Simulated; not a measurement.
# CH2N (doublet): correlated methods under varied settings at a displaced geometry (v2)

Aim: run CH2N (doublet) at one geometry under a spread of methods and options, and see what each costs and gives.

Program: an electronic-structure code, Gaussian basis. Level of theory: the settings change from run to run. These are calculated values, not measurements.

16 further runs of the same task are left out: 3 that didn't finish, 13 set aside as unsound or not needed.

## Step 1: The system

The geometry is a PBE0/def2-TZVP stationary point (not a proven minimum) with its atoms shifted at random (size 0.100 Å).

4 atoms, charge 0, spin multiplicity 2.

Atoms are counted from 1 here; the program's logs count them from 0.

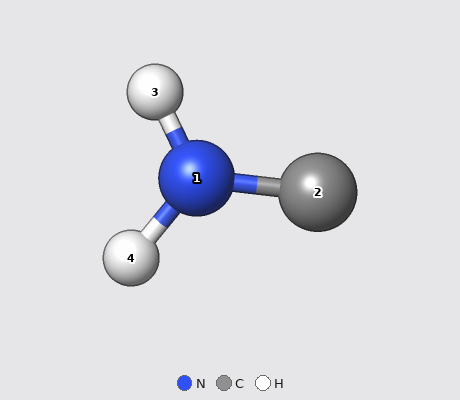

The geometry (nitrogen blue, carbon grey, hydrogen white); atoms are numbered from 1 in the order of the file.

## Step 2: MP2 on ROHF/6-31++G**

in.yaml reads:

```yaml
crystal:
  periodic: [false, false, false]
  atoms:
    - {symbol: N, position_ang: [0.073998, 0.000129, 0.504959]}
    - {symbol: C, position_ang: [-0.090877, 0.008503, -0.769076]}
    - {symbol: H, position_ang: [-0.014256, 0.832937, 1.064532]}
    - {symbol: H, position_ang: [0.068852, -0.936049, 1.082746]}
basis:
  gaussian: {orbitals: "6-31++G**"}
magnetization: {spin_polarized: false, initial_magnetization: 1}
correlation: {method: mp2, electrons: outside_noble_gas}
```

Started as:

```bash
dft run in.yaml --threads 1 --pin off --events-out ev --progress --plain --max-ram 2393MiB
```

Standard output:

```text
Functional definition: HF
  name "HF"
  cite "Fock, Z. Phys. 61, 126 (1930) doi:10.1007/BF01340294"
  parent pbe
  exchange = exact_x
  correlation = 0
459 factors; integrals over basis functions are off by at most 1.2e-3 eV
mean field evaluation 1: about -2539.4848 eV, gradient 2.3e1 eV
mean field evaluation 2: about -2539.4858 eV, gradient 2.3e1 eV
mean field evaluation 4: about -2540.9484 eV, gradient 2.8e0 eV
mean field evaluation 8: about -2540.9792 eV, gradient 4.0e-4 eV
mean field -2540.97923264 eV, -93.3792644619 hartree, gradient 2.9e-6 eV, S^2 0.750000; 0 other end points of the search recorded, 0 dependent functions left out
mean field evaluation 16: about -2541.0929 eV, gradient 8.1e-1 eV
2 core orbitals not correlated: weight in the atoms' cores, before any rotation towards them, 1.000 or more for the frozen orbitals, at most 0.000 for the correlated occupied ones
reference -2540.97923264 eV, -93.3792644619 hartree; 6, 5 occupied and 42, 43 virtual orbitals, 459 factors
second order -7.29728843 eV of doubles, -0.07283114 eV of singles
Total energy: -2548.34935221 eV, -93.6501113603 hartree
```

Run time: 0.36 s. Hardware: 1 thread of Arm Neoverse V1, shared host.

## Step 3: BCCD/6-31G

in.yaml, as its differences from that of step 2:

```diff
@@ -8,4 +8,5 @@
 basis:
-  gaussian: {orbitals: "6-31++G**"}
-magnetization: {spin_polarized: false, initial_magnetization: 1}
-correlation: {method: mp2, electrons: outside_noble_gas}
+  gaussian: {orbitals: 6-31G}
+magnetization: {spin_polarized: true, initial_magnetization: 1}
+hamiltonian: {xc: {name: B3LYP}}
+correlation: {method: bccd, electrons: outside_noble_gas, diis_vectors: 2}
```

Launched as before.

Standard output (excerpt; [...] marks lines left out):

```text
Functional definition: B3LYP
  name "B3LYP"
  cite "Stephens, Devlin, Chabalowski & Frisch, J. Phys. Chem. 98, 11623 (1994) doi:10.1021/j100096a001"
  cite "Becke, Phys. Rev. A 38, 3098 (1988) doi:10.1103/PhysRevA.38.3098"
  cite "Lee, Yang & Parr, Phys. Rev. B 37, 785 (1988) doi:10.1103/PhysRevB.37.785"
  cite "Vosko, Wilk & Nusair, Can. J. Phys. 58, 1200 (1980) doi:10.1139/p80-159"
[...]
323 factors; integrals over basis functions are off by at most 2.1e-4 eV
[...]
mean field -2555.06481076 eV, -93.8968999102 hartree, gradient 3.4e-6 eV, S^2 0.754101; 0 other end points of the search recorded, 0 dependent functions left out
2 core orbitals not correlated: weight in the atoms' cores, before any rotation towards them, 1.000 or more for the frozen orbitals, at most 0.000 for the correlated occupied ones
reference -2539.44416402 eV, -93.3228517305 hartree; 6, 5 occupied and 14, 15 virtual orbitals, 323 factors
second order -4.81712804 eV of doubles, -0.19528778 eV of singles
cycle   1  -5.04636169 eV  change   -4.1e-2 eV  update   6.8e-2
[...]
cycle  14  -5.30830640 eV  change   -4.8e-6 eV  update   1.1e-5
Total energy: -2544.75247042 eV, -93.5179283926 hartree
```

It took 0.78 s on 1 thread of Arm Neoverse V1, shared host.

From the report: ⟨S²⟩ of the determinant 0.754 (pure doublet: 0.75); correlation -5.3083 eV; largest double amplitude 0.06.

## Step 4: MP2 on UHF/def2-SVP

in.yaml, as its differences from that of step 3:

```diff
@@ -8,5 +8,5 @@
 basis:
-  gaussian: {orbitals: 6-31G}
+  gaussian: {orbitals: def2-SVP}
 magnetization: {spin_polarized: true, initial_magnetization: 1}
-hamiltonian: {xc: {name: B3LYP}}
-correlation: {method: bccd, electrons: outside_noble_gas, diis_vectors: 2}
+correlation: {method: mp2, electrons: all}
+scf: {lower_state_search: off}
```

Launched as before.

Standard output:

```text
Functional definition: HF
  name "HF"
  cite "Fock, Z. Phys. 61, 126 (1930) doi:10.1007/BF01340294"
  parent pbe
  exchange = exact_x
  correlation = 0
these checks for a lower state are left out or cut short: stability, starts, cluster_reference, orbital_swaps, neighbouring_geometries, increment
394 factors; integrals over basis functions are off by at most 1.0e-3 eV
mean field evaluation 1: about -2537.6474 eV, gradient 1.3e1 eV
mean field evaluation 2: about -2537.6495 eV, gradient 1.3e1 eV
mean field evaluation 4: about -2538.8544 eV, gradient 2.0e0 eV
mean field evaluation 8: about -2538.8996 eV, gradient 2.2e-1 eV
mean field -2538.90192872 eV, -93.3029249509 hartree, gradient 8.4e-6 eV, S^2 0.766247; 0 other end points of the search recorded, 0 dependent functions left out
reference -2538.90192872 eV, -93.3029249509 hartree; 8, 7 occupied and 30, 31 virtual orbitals, 394 factors
second order -7.16943980 eV of doubles, -0.00000000 eV of singles
Total energy: -2546.07136853 eV, -93.5663970042 hartree
Checks for a lower state left out: stability, starts, cluster_reference, orbital_swaps, neighbouring_geometries, increment
```

Run time: 0.21 s. Hardware: 1 thread of Arm Neoverse V1, shared host.

From the report: ⟨S²⟩ of the determinant 0.766 (pure doublet: 0.75).

## Step 5: BCCD(T) on UHF/def2-SVP

in.yaml, as its differences from that of step 4:

```diff
@@ -10,3 +10,2 @@
 magnetization: {spin_polarized: true, initial_magnetization: 1}
-correlation: {method: mp2, electrons: all}
-scf: {lower_state_search: off}
+correlation: {method: bccd_t, electrons: valence}
```

The command is unchanged.

Standard output (excerpt; [...] marks lines left out):

```text
Functional definition: HF
  name "HF"
  cite "Fock, Z. Phys. 61, 126 (1930) doi:10.1007/BF01340294"
  parent pbe
[...]
394 factors; integrals over basis functions are off by at most 1.0e-3 eV
[...]
mean field -2538.90192872 eV, -93.3029249509 hartree, gradient 8.4e-6 eV, S^2 0.766247; 1 other end points of the search recorded, 0 dependent functions left out
determinant -2538.90192872 eV, -93.3029249509 hartree, with singles and doubles -2546.63006857 eV, -93.5869288521 hartree
determinant -2536.71327648 eV, -93.2224934646 hartree, with singles and doubles -2544.27323245 eV, -93.5003167222 hartree
2 core orbitals not correlated: weight in the atoms' cores, before any rotation towards them, 1.000 or more for the frozen orbitals, at most 0.000 for the correlated occupied ones
reference -2538.90192872 eV, -93.3029249509 hartree; 6, 5 occupied and 30, 31 virtual orbitals, 394 factors
second order -7.03433353 eV of doubles, -0.00000000 eV of singles
cycle   1  -7.71031428 eV  change    1.8e-2 eV  update   7.6e-3
[...]
cycle  10  -7.71154883 eV  change    7.0e-6 eV  update   6.8e-6
perturbative correction -0.25991429 eV, -0.0095516741 hartree
Total energy: -2546.87339184 eV, -93.5958708174 hartree
```

It took 1.6 s on 1 thread of Arm Neoverse V1, shared host.

From the report: ⟨S²⟩ of the determinant 0.766 (pure doublet: 0.75); correlation -7.9715 eV; largest double amplitude 0.07.

## Step 6: CASSCF(5,5)/cc-pVDZ

in.yaml, as its differences from that of step 5:

```diff
@@ -8,4 +8,7 @@
 basis:
-  gaussian: {orbitals: def2-SVP}
-magnetization: {spin_polarized: true, initial_magnetization: 1}
-correlation: {method: bccd_t, electrons: valence}
+  gaussian: {orbitals: cc-pVDZ}
+magnetization: {spin_polarized: false, initial_magnetization: 1}
+hamiltonian: {pseudopotentials: {relativity: none}}
+correlation: {active_space: {window: {electrons: 5, orbitals: 5}, states: [{multiplicity: 2, weights: [1, 1]}, {multiplicity: 4, weights: [1]}]}}
+accuracy: high
+output: {forces: true}
```

Same command.

Standard output (excerpt; [...] marks lines left out):

```text
Functional definition: HF
  name "HF"
  cite "Fock, Z. Phys. 61, 126 (1930) doi:10.1007/BF01340294"
  parent pbe
[...]
825 factors; integrals over basis functions are off by at most 3.4e-9 eV
[...]
mean field -2540.99517299 eV, -93.3798502590 hartree, gradient 2.0e-8 eV, S^2 0.750000; 0 other end points of the search recorded, 0 dependent functions left out
reference -2540.99517299 eV, -93.3798502590 hartree; 8, 7 occupied and 30, 31 virtual orbitals, 825 factors
state -2541.72831231 eV, -93.4067926322 hartree
state -2539.63065629 eV, -93.3297051950 hartree
state -2538.55298649 eV, -93.2901015606 hartree
[...]
Total energy: -2539.97065170 eV, -93.3421997959 hartree
Atom 0 at     0.073998     0.000129     0.504959 Å, force     0.755378    -1.949935     5.729048 eV/Å
Atom 1 at    -0.090877     0.008503    -0.769076 Å, force    -0.609451    -0.049110    -4.068105 eV/Å
Atom 2 at    -0.014256     0.832937     1.064532 Å, force    -0.063067    -0.266345    -0.168701 eV/Å
Atom 3 at     0.068852    -0.936049     1.082746 Å, force    -0.082860     2.265389    -1.492241 eV/Å
Dipole moment:    -0.009390    -0.009817     0.562881 e Å
```

Run time: 1.7 s. Hardware: 1 thread of Arm Neoverse V1, shared host.

From the report: 100 determinants; active occupations (of the averaged states) 1.98, 1.64, 0.69, 0.68, 0.02.

## Step 7: NEVPT2(3,9)/cc-pVDZ

in.yaml reads:

```yaml
crystal:
  periodic: [false, false, false]
  atoms:
    - {symbol: N, position_ang: [0.073998, 0.000129, 0.504959]}
    - {symbol: C, position_ang: [-0.090877, 0.008503, -0.769076]}
    - {symbol: H, position_ang: [-0.014256, 0.832937, 1.064532]}
    - {symbol: H, position_ang: [0.068852, -0.936049, 1.082746]}
basis:
  gaussian: {orbitals: cc-pVDZ}
magnetization: {spin_polarized: false, initial_magnetization: 1}
correlation: {method: sc_nevpt2, electrons: valence, active_space: {window: {electrons: 3, orbitals: 9}}}
```

Same command.

Standard output (excerpt; [...] marks lines left out):

```text
Functional definition: HF
  name "HF"
  cite "Fock, Z. Phys. 61, 126 (1930) doi:10.1007/BF01340294"
  parent pbe
[...]
356 factors; integrals over basis functions are off by at most 1.3e-3 eV
[...]
mean field -2540.99515230 eV, -93.3798494985 hartree, gradient 1.5e-6 eV, S^2 0.750000; 0 other end points of the search recorded, 0 dependent functions left out
reference -2540.99515230 eV, -93.3798494985 hartree; 8, 7 occupied and 30, 31 virtual orbitals, 356 factors
state -2542.34704499 eV, -93.4295306385 hartree
state -2542.34704499 eV, -93.4295306385 hartree; corrected -2547.99620076 eV, -93.6371332840 hartree
state -2541.88400646 eV, -93.4125142864 hartree
state -2541.88400646 eV, -93.4125142864 hartree; corrected -2548.00524295 eV, -93.6374655786 hartree
state -2541.88400646 eV, -93.4125142864 hartree; corrected -2548.00524295 eV, -93.6374655786 hartree
WARN: the results are in doubt because another end's mean lies 0.463 eV lower, and its corrected mean 0.009 eV higher
Total energy: -2548.00524295 eV, -93.6374655786 hartree
In doubt: another end's mean lies 0.463 eV lower, and its corrected mean 0.009 eV higher
```

Run time: 2.8 s. Hardware: 1 thread of Arm Neoverse V1, shared host.

From the report: 324 determinants; active occupations 1.96, 1.00, 0.03, 0.00, 0.00, 0.00, 0.00, 0.00, 0.00. The program marks this result as in doubt; its last lines say why.

## Step 8: CCSD(T) on UHF/STO-3G

in.yaml reads:

```yaml
crystal:
  periodic: [false, false, false]
  atoms:
    - {symbol: N, position_ang: [0.073998, 0.000129, 0.504959]}
    - {symbol: C, position_ang: [-0.090877, 0.008503, -0.769076]}
    - {symbol: H, position_ang: [-0.014256, 0.832937, 1.064532]}
    - {symbol: H, position_ang: [0.068852, -0.936049, 1.082746]}
basis:
  gaussian: {orbitals: STO-3G}
magnetization: {spin_polarized: true, initial_magnetization: 1}
correlation: {method: ccsd_t, electrons: valence}
scf: {lower_state_search: full}
output: {forces: true}
```

Launched as before.

Standard output (excerpt; [...] marks lines left out):

```text
Functional definition: HF
  name "HF"
  cite "Fock, Z. Phys. 61, 126 (1930) doi:10.1007/BF01340294"
  parent pbe
[...]
161 factors; integrals over basis functions are off by at most 3.1e-5 eV
[...]
mean field -2507.81774464 eV, -92.1606022557 hartree, gradient 1.1e-6 eV, S^2 0.761233; 4 other end points of the search recorded, 0 dependent functions left out
determinant -2507.81774464 eV, -92.1606022557 hartree, with singles and doubles -2510.72615711 eV, -92.2674844424 hartree
determinant -2505.41401159 eV, -92.0722666953 hartree, with singles and doubles -2507.97200743 eV, -92.1662713087 hartree
2 core orbitals not correlated: weight in the atoms' cores, before any rotation towards them, 1.000 or more for the frozen orbitals, at most 0.000 for the correlated occupied ones
reference -2507.81774464 eV, -92.1606022557 hartree; 6, 5 occupied and 4, 5 virtual orbitals, 161 factors
second order -2.21291786 eV of doubles, -0.00000000 eV of singles
cycle   1  -2.90860168 eV  change   -1.9e-4 eV  update   6.4e-4
[...]
cycle  10  -2.90894195 eV  change   -9.4e-7 eV  update   7.0e-7
perturbative correction -0.07141885 eV, -0.0026245944 hartree
[...]
Total energy: -2510.79810545 eV, -92.2701284951 hartree
Atom 0 at     0.073998     0.000129     0.504959 Å, force     0.122117    -3.514741     2.855598 eV/Å
Atom 1 at    -0.090877     0.008503    -0.769076 Å, force    -0.349476     0.025755    -4.572844 eV/Å
Atom 2 at    -0.014256     0.832937     1.064532 Å, force     0.011849     2.076968     2.030083 eV/Å
Atom 3 at     0.068852    -0.936049     1.082746 Å, force     0.215510     1.412017    -0.312836 eV/Å
Dipole moment:     0.009415    -0.005367     0.640472 e Å
```

Run time: 0.33 s. Hardware: 1 thread of Arm Neoverse V1, shared host.

From the report: ⟨S²⟩ of the determinant 0.761 (pure doublet: 0.75); correlation -2.9804 eV; T1 0.021; largest double amplitude 0.09.

## Step 9: CCSD on UHF/6-31++G**

in.yaml, as its differences from that of step 8:

```diff
@@ -8,6 +8,6 @@
 basis:
-  gaussian: {orbitals: STO-3G}
+  gaussian: {orbitals: "6-31++G**"}
 magnetization: {spin_polarized: true, initial_magnetization: 1}
-correlation: {method: ccsd_t, electrons: valence}
-scf: {lower_state_search: full}
+hamiltonian: {pseudopotentials: {relativity: none}}
+correlation: {method: ccsd, electrons: outside_noble_gas}
 output: {forces: true}
```

Same command.

Standard output (excerpt; [...] marks lines left out):

```text
Functional definition: HF
  name "HF"
  cite "Fock, Z. Phys. 61, 126 (1930) doi:10.1007/BF01340294"
  parent pbe
[...]
459 factors; integrals over basis functions are off by at most 1.2e-3 eV
[...]
mean field -2541.10638717 eV, -93.3839373048 hartree, gradient 1.7e-6 eV, S^2 0.766927; 1 other end points of the search recorded, 0 dependent functions left out
determinant -2541.10638717 eV, -93.3839373048 hartree, with singles and doubles -2549.00466044 eV, -93.6741934937 hartree
determinant -2538.98729180 eV, -93.3060619862 hartree, with singles and doubles -2546.73526655 eV, -93.5907948065 hartree
2 core orbitals not correlated: weight in the atoms' cores, before any rotation towards them, 1.000 or more for the frozen orbitals, at most 0.000 for the correlated occupied ones
reference -2541.10638717 eV, -93.3839373048 hartree; 6, 5 occupied and 42, 43 virtual orbitals, 459 factors
second order -7.23638364 eV of doubles, -0.00000000 eV of singles
cycle   1  -7.88109065 eV  change   -2.2e-1 eV  update   2.4e-2
[...]
cycle  15  -7.90522325 eV  change    6.8e-8 eV  update   6.3e-7
[...]
Total energy: -2549.01161042 eV, -93.6744489010 hartree
Atom 0 at     0.073998     0.000129     0.504959 Å, force    -0.375941    -2.588566     1.926230 eV/Å
Atom 1 at    -0.090877     0.008503    -0.769076 Å, force     0.033381     0.001839    -1.107132 eV/Å
Atom 2 at    -0.014256     0.832937     1.064532 Å, force     0.155886     0.373495     0.411468 eV/Å
Atom 3 at     0.068852    -0.936049     1.082746 Å, force     0.186673     2.213232    -1.230566 eV/Å
Dipole moment:     0.019187    -0.013642     0.781644 e Å
```

Run time: 5.5 s. Hardware: 1 thread of Arm Neoverse V1, shared host.

From the report: ⟨S²⟩ of the determinant 0.767 (pure doublet: 0.75); correlation -7.9052 eV; T1 0.020; largest double amplitude 0.04.

## Step 10: CCSD(T) on UHF/def2-SVPD

in.yaml, as its differences from that of step 9:

```diff
@@ -8,6 +8,4 @@
 basis:
-  gaussian: {orbitals: "6-31++G**"}
+  gaussian: {orbitals: def2-SVPD}
 magnetization: {spin_polarized: true, initial_magnetization: 1}
-hamiltonian: {pseudopotentials: {relativity: none}}
-correlation: {method: ccsd, electrons: outside_noble_gas}
-output: {forces: true}
+correlation: {method: ccsd_t, electrons: valence}
```

Launched as before.

Standard output (excerpt; [...] marks lines left out):

```text
Functional definition: HF
  name "HF"
  cite "Fock, Z. Phys. 61, 126 (1930) doi:10.1007/BF01340294"
  parent pbe
[...]
555 factors; integrals over basis functions are off by at most 1.1e-3 eV
[...]
mean field -2539.05425809 eV, -93.3085229520 hartree, gradient 2.7e-6 eV, S^2 0.769241; 1 other end points of the search recorded, 0 dependent functions left out
determinant -2539.05425809 eV, -93.3085229520 hartree, with singles and doubles -2547.16043694 eV, -93.6064195304 hartree
determinant -2536.94579201 eV, -93.2310382526 hartree, with singles and doubles -2544.92486851 eV, -93.5242639056 hartree
2 core orbitals not correlated: weight in the atoms' cores, before any rotation towards them, 1.000 or more for the frozen orbitals, at most 0.000 for the correlated occupied ones
reference -2539.05425809 eV, -93.3085229520 hartree; 6, 5 occupied and 48, 49 virtual orbitals, 555 factors
second order -7.41014511 eV of doubles, -0.00000000 eV of singles
cycle   1  -8.08367568 eV  change   -2.3e-1 eV  update   2.4e-2
[...]
cycle  10  -8.10755079 eV  change    1.0e-6 eV  update   1.3e-5
perturbative correction -0.29254651 eV, -0.0107508861 hartree
Total energy: -2547.45435540 eV, -93.6172208342 hartree
```

It took 3.1 s on 1 thread of Arm Neoverse V1, shared host.

From the report: ⟨S²⟩ of the determinant 0.769 (pure doublet: 0.75); correlation -8.4001 eV; T1 0.020; largest double amplitude 0.07.

## Step 11: The runs in one table

 † marks a result that the program doubts.

```csv
level,correlated,functions,energy (eV),time
MP2 on ROHF/6-31++G**,outside noble gas,50,-2548.3494,0.36 s
BCCD/6-31G (on B3LYP orbitals),outside noble gas,22,-2544.7525,0.78 s
MP2 on UHF/def2-SVP,all,38,-2546.0714,0.21 s
BCCD(T) on UHF/def2-SVP,valence,38,-2546.8734,1.6 s
"CASSCF(5,5)/cc-pVDZ (mean of several states)",,38,-2539.9707,1.7 s
"NEVPT2(3,9)/cc-pVDZ †",valence,38,-2548.0052,2.8 s
CCSD(T) on UHF/STO-3G,valence,12,-2510.7981,0.33 s
CCSD on UHF/6-31++G**,outside noble gas,50,-2549.0116,5.5 s
CCSD(T) on UHF/def2-SVPD,valence,56,-2547.4544,3.1 s
```

## Step 12: What came out

| quantity | value |
| --- | --- |
| runs | 9 |
| quickest | MP2 on UHF/def2-SVP, 0.21 s |
| slowest | CCSD on UHF/6-31++G**, 5.5 s |

What this shows: Total energies in different bases, with other cores or another treatment of relativity can't be set against each other. CCSD on UHF/6-31++G** took 26 times as long as MP2 on UHF/def2-SVP; the jobs differ in more than the method.
